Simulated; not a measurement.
# Al_N in AlN (P6_3mc), charge 0, part 2 of 2

How does the lattice of AlN (P6_3mc) respond to Al_N at charge 0, and which states lie at the filling edge? The model is a cell of 72 host atoms with 1 N taken out and 1 Al put in.

Plane-wave PAW DFT, r2SCAN; relaxation and single points of a defect supercell.

So far: The structure; Relaxing the atoms, r2SCAN.

### 2. Relaxing the atoms, r2SCAN (continued)

Level of this step: plane-wave PAW DFT, r2SCAN; relaxation of all atoms of a defect supercell; PAW set soft_1.

Step by step:

```csv
step,energy less that of the first step (eV),largest force component (eV/Å)
1,0.0000,12.1696
2,-7.0506,5.0994
3,-9.7328,1.0961
4,-10.1165,0.4480
5,-10.1761,0.2312
6,-10.1418,0.4744
7,-10.1934,0.0773
8,-10.1826,0.2700
9,-10.1960,0.0341
10,-10.1965,0.0302
11,-10.1970,0.0270
12,-10.1985,0.0739
13,-10.1997,0.0315
14,-10.2009,0.0452
15,-10.2015,0.0213
16,-10.2018,0.0135
```

Relaxation steps 6, 8 were tried and not accepted.

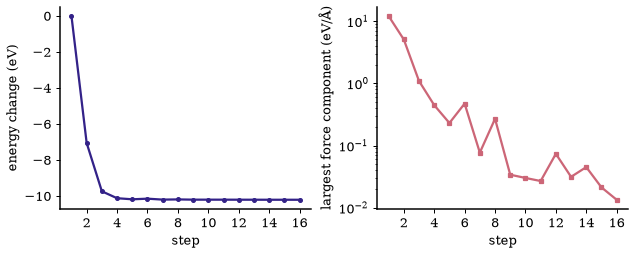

Energy and largest force along the relaxation.

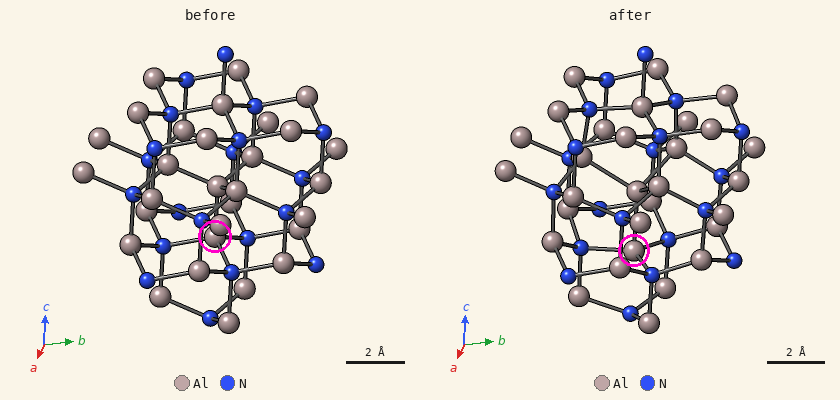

Before and after: the atoms that start within 5 Å of the centre. Al33, which moves most, is ringed if it is among them.

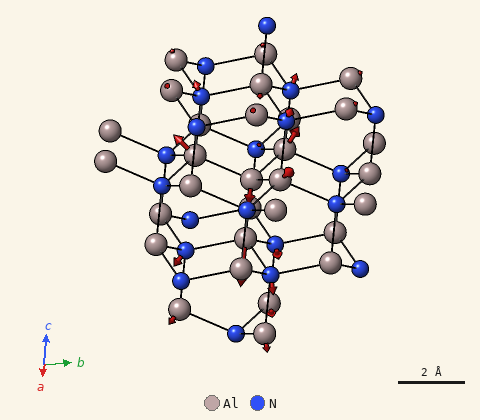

Displacements in the relaxation from the typed sites near the centre, exaggerated, the mean shift taken out; the longest in the cell stands for 0.64 Å.

The atoms that moved most (Å, from the sites as typed, ahead of the random displacement, the mean shift of all atoms taken out):

```csv
atom,dx,dy,dz,length
Al33,-0.001,-0.002,-0.643,0.643
Al26,0.001,-0.257,0.207,0.330
Al58,0.218,0.127,0.208,0.327
Al34,-0.215,0.126,0.205,0.322
Al35,0.002,-0.004,-0.264,0.264
N28,0.002,-0.105,-0.183,0.211
N60,0.089,0.049,-0.181,0.207
N36,-0.084,0.050,-0.182,0.206
```

The largest force component ends at 0.0135 eV/Å, within the tolerance of 0.02 eV/Å. The energy fell by 10.20 eV, counted from the randomly displaced start.

Neighbours of Al35 at the end:

```csv
atom,distance (Å)
Al33,2.279
Al34,2.304
Al58,2.305
Al26,2.305
N60,3.063
N36,3.064
N28,3.065
N27,3.147
N59,3.147
N3,3.148
N67,3.152
N11,3.156
N43,3.158
```

### 3. Single point

Defect states can disperse in a cell of this size, so the energy is taken again at a 2×2×2 shifted mesh, on the relaxed structure. This run also reports how far each state near the gap is spread, and the spin density at the nuclei.

The sampling is now a 2×2×2 shifted mesh.

q0_M2.point/input.yaml reads:

```yaml
crystal:
  checkpoint: "../q0_M2.relax.run"
  host: checkpoint
basis:
  ecutwfc: 500
  xc_grid: 2
hamiltonian:
  xc: r2scan
  pseudopotentials: { kind: paw, paw: { folder: soft_1 } }
kpoints:
  mp_grid: { grid: [2, 2, 2], shift: [0.5, 0.5, 0.5] }
magnetization:
  spin_polarized: true
  initial_magnetization: 2
  spin_locking: { lock_magnetization: hard }
scf:
  occupations: { method: fermi_dirac, width: 0.01 }
  max_iter: 80
output:
  forces: true
  eigenvalues: true
  charged_corrections:
    epsilon: [4.49, 4.49, 4.72]
    static_epsilon: [8.15, 8.15, 9.65]
    defect_position: [0.555556, 0.444444, 0.440398]
  eigenstates: { localisation: true }
  populations: true
  efg: {}
  band_densities: [{ bands: [v1, v1] }, { bands: [c1, c1] }]
  write_density: true
  write_potential: true
  volumetric_format: npy
  elf: true
checkpoint:
  read: "../q0_M2.relax.run"
  write: "../q0_M2.point.run"
  compress: false
  write_wavefunctions: false
  write_every: 100000
```

On the command line:

```bash
$ dft run input.yaml --threads 4 --pin off --max-ram 7536MiB --backend cpu --events-out ev --progress --plain --runs-dir out
```

Numbers of over 12 decimals in the logs are rounded to 6 here.

The program printed:

```text
[...]
crystal.checkpoint: the structure is that of <dir>, a `relax` run, at its step 16: its result, under r2scan at a charge of 0 e; 72 atoms read, 0 with a starting moment; crystal.structure_sha256 for this input is
[...]
Crystal: 72 atoms, lattice volume = 748.907 Å³
Basis set: ecut = 500 eV, 18913 PW (Γ), exchange–correlation on 144×144×150 points (8 copies of the dense FFT grid, shifted against one another)
Bands: 216, of which v1, the nominal top of the filled ones, is band 143 counted from 1 (142 counted from 0)
Symmetry: 1 space group operations
[...]
k-points: 4 of 8 (time reversal used)
[...]
Stability of the state it starts from, as read at its close in the collinear treatment: not read, because the mixer in use, unlike msr1, does not test its closes by its own steps (another_mixer); its run was given moments
Starting moments: Σ|m| = 2 μB on 72 of 72 sites; this step starts from the density that it was given
[...]
SCF iter   9: F=-33568.700985 eV  HF=-33568.700985 eV  |F-HF|=1.08e-9  |Δ(HF+E_count)|=   5.21e-8  Δρ=1.00e-6 (↑1.00e-6 ↓9.29e-7)  dr2=2.33e-8  dr2_τ=2.14e-10  dr2_m=5.29e-10  M=2.000 μB ∫|m|=2.207 μB  ethr=3.50e-11  ⟨swp⟩=13.9  Hψ=10151  notcnv=0
SCF 1 converged in 9 iterations: F = -33568.700985 eV  dr2 = 2.33e-8
[...]
this state was not tested for a lower state beside it, because the mixer in use, unlike msr1, does not test its closes by its own steps (another_mixer; see scf.mixing.algorithm and scf.lower_state_search)
SCF converged after 9 iterations
Magnetization: 2.0000 μB (144.0000 up, 142.0000 down)
Absolute magnetization: 2.2195 μB (∫|ρ↑−ρ↓|, with the PAW one-centre terms)
[...]
Per-site moments (μB) at R_I (Å): [(-0.000353108, 0.774938), (-0.000445862, 0.778961), (0.053815, 0.764580), [... 69 left out ...]
Free energy (F): -33568.700985 eV
[...]
Internal energy: -33568.700985 eV  (E = F + TS)
E sigma→0 (E₀):  -33568.700985 eV
Fermi energy:    10.230255 (↑ 11.029517, ↓ 10.230255) eV
[...]
--- Forces (eV/Å), atoms counted from 1 ---
  atom   1  Al     0.02696192    -0.01829769    -0.05556596
  atom   2  Al    -0.05589178     0.04814526    -0.00600988
  atom   3  N     -0.00754215    -0.07195196     0.01123444
  [... 22 atoms left out ...]
  atom  26  Al    -0.00393498     0.04564261    -0.01063777
  atom  27  N      0.04454310    -0.03158210     0.02489188
  [... 5 atoms left out ...]
  atom  33  Al     0.03616756    -0.01800843    -0.02444962
  atom  34  Al    -0.02756402     0.01285408    -0.03167300
  atom  35  Al     0.01194504    -0.00414375     0.03278316
  [... 1 atom left out ...]
  atom  37  Al     0.02627722    -0.01672174    -0.00772280
  [... 20 atoms left out ...]
  atom  58  Al    -0.02078628    -0.01357835    -0.01746481
  atom  59  N      0.05008753    -0.02231551     0.03379550
  [... 7 atoms left out ...]
  atom  67  N      0.05737690     0.03603701     0.01495484
  [... 5 atoms left out ...]
  max |Σ_I F_I| component: 9.28e-2 eV/Å
--- PAW observables at the nuclei: V_zz in 10²¹ V/m², potentials from the cell's mean, atoms counted from 1 ---
  [... 4 lines on atoms farther from the defect left out ...]
  atom   3  N  V_zz =    -0.909512   η = 0.9012   by run symmetry: allowed
            electrostatic potential = -516.703111 V   contact ρ = 1411.246957 e/Å³   contact ρ_s (e/Å³): all electrons +0.472451, valence +0.534204
  [... 44 lines on atoms farther from the defect left out ...]
  atom  26  Al V_zz =    +1.899319   η = 0.2823   by run symmetry: allowed
[...]
atom  27  N  V_zz =    -0.885958   η = 0.9130   by run symmetry: allowed
[...]
atom  33  Al V_zz =    +0.732916   η = 0.1472   by run symmetry: allowed
[...]
atom  34  Al V_zz =    +1.779966   η = 0.3346   by run symmetry: allowed
[...]
atom  35  Al V_zz =    -7.564688   η = 0.0031   by run symmetry: allowed
[...]
atom  37  Al V_zz =    +2.455431   η = 0.0356   by run symmetry: allowed
[...]
atom  58  Al V_zz =    +1.809730   η = 0.3225   by run symmetry: allowed
[...]
atom  59  N  V_zz =    -0.873145   η = 0.9366   by run symmetry: allowed
[...]
atom  67  N  V_zz =    -0.904581   η = 0.9116   by run symmetry: allowed
[...]
--- Band table (eV; the first three rows and the last of 8) ---
[...]
[... further k-points left out ...]
--- Löwdin populations: 72 sites ---
  site symbol       q [e]    m [muB]
     0     Al      1.8499    -0.0026
     1     Al      1.8469    -0.0029
     2      N      6.0544     0.0649
  [... 22 atoms left out ...]
    25     Al      2.0671     0.1869
    26      N      6.0530     0.0652
  [... 5 atoms left out ...]
    32     Al      2.0973    -0.0392
    33     Al      2.0708     0.1865
    34     Al      3.3683     0.9415
  [... 1 atom left out ...]
    36     Al      1.8665    -0.0180
  [... 20 atoms left out ...]
    57     Al      2.0691     0.1844
    58      N      6.0528     0.0651
  [... 7 atoms left out ...]
    66      N      6.0545     0.0644
  [... 5 atoms left out ...]
  spilling = 0.008673 (of n_electrons = 286.000000)
--- Band densities, each state counted as filled ---
  window                                       electrons  max residual (eV)  cut levels
  bands: [v1, v1]                    1.000000 + 1.000000             2.6e-4           0
  bands: [c1, c1]                    1.000000 + 1.000000             2.3e-4           0
```

Run time: 3.1 min. Hardware: 4 threads of Arm Neoverse V1, shared host; peak memory 4.5 GiB.

Under r2SCAN at a 2×2×2 shifted mesh the largest force component on this structure is 0.07 eV/Å.

From eigenstates.tsv, first k-point; energies on the run's zero. The participation number counts the atoms that a state is spread over, of 72; bands count from 0.

```csv
spin,band,energy (eV),occupation,participation,largest share on,share
down,136,6.565,1.00,35.8,N60,0.06
down,137,6.578,1.00,33.7,N39,0.09
down,138,6.646,1.00,29.8,N36,0.09
down,139,6.711,1.00,41.9,N28,0.04
down,140,7.175,1.00,10.8,Al35,0.27
down,141,9.779,1.00,7.3,Al35,0.31
down,142,10.678,0.00,7.1,Al35,0.31
down,143,10.871,0.00,7.0,Al35,0.31
down,144,12.687,0.00,41.2,Al26,0.05
down,145,12.855,0.00,59.2,Al35,0.04
down,146,13.008,0.00,48.8,Al58,0.07
up,138,6.600,1.00,42.0,Al35,0.05
up,139,6.641,1.00,29.6,N36,0.11
up,140,6.702,1.00,42.0,N28,0.05
up,141,9.060,1.00,6.6,Al35,0.32
up,142,9.281,1.00,6.6,Al35,0.32
up,143,9.616,1.00,7.3,Al35,0.32
up,144,12.648,0.00,41.7,Al26,0.05
up,145,12.744,0.00,49.8,Al35,0.06
up,146,12.937,0.00,45.5,Al58,0.08
up,147,13.045,0.00,56.7,Al34,0.05
up,148,13.107,0.00,57.6,Al26,0.05
```

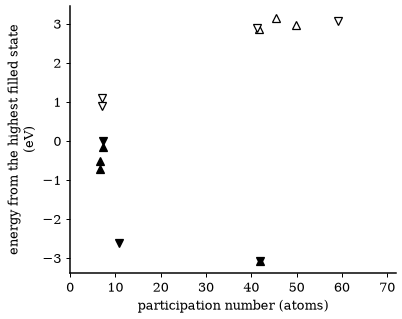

States next to the filling edge at the first k-point: energy against spread. Filled marks are occupied, open marks empty; triangles up and down are the spins.

Under r2SCAN at the first k-point of a 2×2×2 shifted mesh, the highest filled state is spin down, spread over 7 of 72 atoms, and the lowest empty one, 0.90 eV above it, is spin down, spread over 7 of 72 atoms.

Löwdin populations of the atoms near the centre, and their excess over far atoms of the same element, which can also hold differences between inequivalent host sites (the log counts sites from 0):

```csv
atom,distance from the centre (Å),electrons,excess
Al35,0.26,3.368,1.506
Al34,2.19,2.071,0.208
Al58,2.20,2.069,0.207
Al26,2.20,2.067,0.205
Al33,2.54,2.097,0.235
Al37,2.98,1.867,0.004
N59,3.14,6.053,-0.019
N27,3.14,6.053,-0.019
```

The largest moments in the atoms' spheres: Al35 0.27, N27 0.05, N3 0.05, N59 0.05, N11 0.05, N67 0.05 μB.

Contact couplings A = (2/3) μ0 ge μB gN μN ρs / (2S h), for each element's most abundant magnetic isotope:

```csv
atom,isotope,distance from the centre (Å),contact spin density (e/Å³),A (MHz)
Al34,27Al,2.19,1.63,141.0
Al26,27Al,2.20,1.61,139.1
Al58,27Al,2.20,1.60,138.2
Al35,27Al,0.26,0.530,45.8
Al10,27Al,4.78,0.245,21.2
Al42,27Al,4.78,0.244,21.0
Al33,27Al,2.54,-0.238,-20.6
Al18,27Al,4.78,0.234,20.2
N59,14N,3.14,0.482,11.5
N27,14N,3.14,0.481,11.5
```

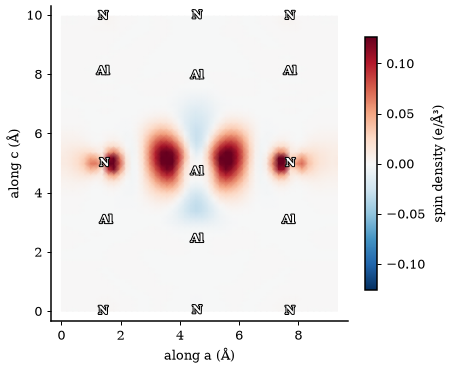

Spin density in the ac plane at fractional y = 0.444, through the centre, with atoms of Al and N within 0.45 Å of it.

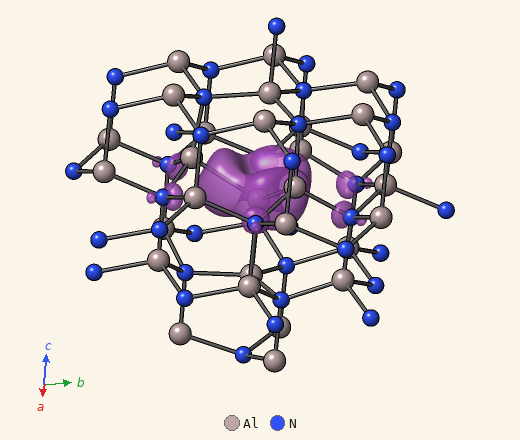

Surface of spin density = 0.056 e/Å³, which holds about 50 % of the integral of its size. Atoms within 5.5 Å of the centre are drawn.

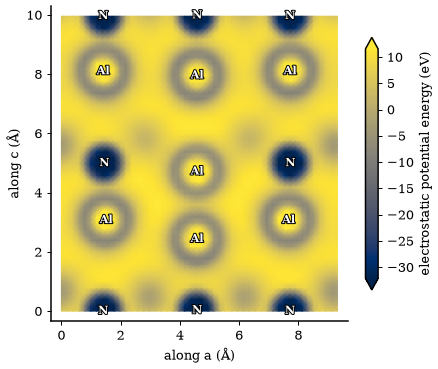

Electrostatic potential energy in the ac plane at fractional y = 0.444, through the centre, with atoms of Al and N within 0.45 Å of it. With pseudopotentials it is smooth inside the atoms' cores, unlike the true potential.

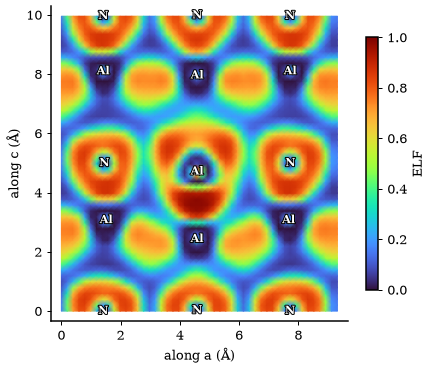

ELF in the ac plane at fractional y = 0.444, through the centre, with atoms of Al and N within 0.45 Å of it. It is the smooth field of the valence electrons, not physical close to the nuclei.

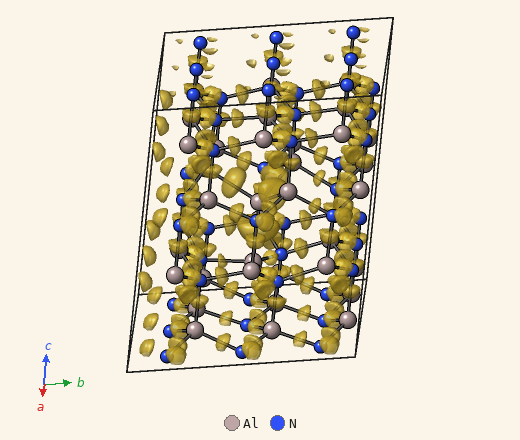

Surface of ELF = 0.85.

From the caveats of place-levels on the r2SCAN run of this state at a 2×2×2 shifted mesh, each cut to its opening words:

- charge 0 (2 μB): the far atoms show a dipole or second moment of the defect's charge, for which the correction takes or leaves out 0.072 eV: further moments aren't read, and [...]
- charge 0 (2 μB): its displacements don't fall off away from the defect: farther atoms stand 0.045 Å off the host's places
- charge 0 (2 μB): flagged: stability check not made

### 4. Results

| Property | Result |
| --- | --- |
| charge | 0 |
| total moment | 2.00 μB, locked in the input |
| energy gained in the first finished relaxation of this state as set up | 10.20 eV, from the randomly displaced start |
| largest displacement from the ideal sites | 0.64 Å |
| neighbours of Al35 | Al 2.28, Al 2.30, Al 2.30, Al 2.31, N 3.06, N 3.06, N 3.06 Å |
| move of Al35 off its site | 0.26 Å |
| highest filled state at the first k-point | spin down, spread over 7 of 72 atoms |
| lowest empty state at the first k-point | 0.90 eV above it, spin down, spread over 7 of 72 atoms |
| largest contact hyperfine coupling | 141 MHz (27Al, Al34) |

**Reading.** At charge 0 the cell relaxes by 10.20 eV from its start (a figure that depends in part on that start) in its first finished relaxation; after the last one (r2SCAN) atoms stand up to 0.64 Å from the ideal sites; at the first k-point the highest filled state is spread over 7 of 72 atoms and the lowest empty one lies 0.90 eV above it. place-levels (r2SCAN) holds charge 0 at 2 μB (lowest) and 0 μB (0.49 eV over the lowest), and puts (+1/0) at 2.82 eV and (0/−1) at 3.64 eV above the valence top, with a gap of 4.88 eV. The energy fell by 10.202 eV from the randomly displaced start; against the sites as typed, Al33 ends farthest off, by 0.64 Å, once the mean shift is taken out. Limits: r2SCAN makes the gap too small and tends to spread out bound carriers.

[Logs are printed without paths, hosts, clocks, repeated set-up lines and the standing remarks that a program may print on its own settings, such as how far it seeks lower states.]

[Hosts, paths, dates, database ids (printed as entryN), source tags and the programs' standing remarks are cut or masked in the printed files.]

[A defect's name tells the site on which it was built; relaxed atoms can leave that site.]

[For some hosts the program warned that the k-mesh of the response run may be too coarse for force constants and the static dielectric constant; such warnings are not shown here.]
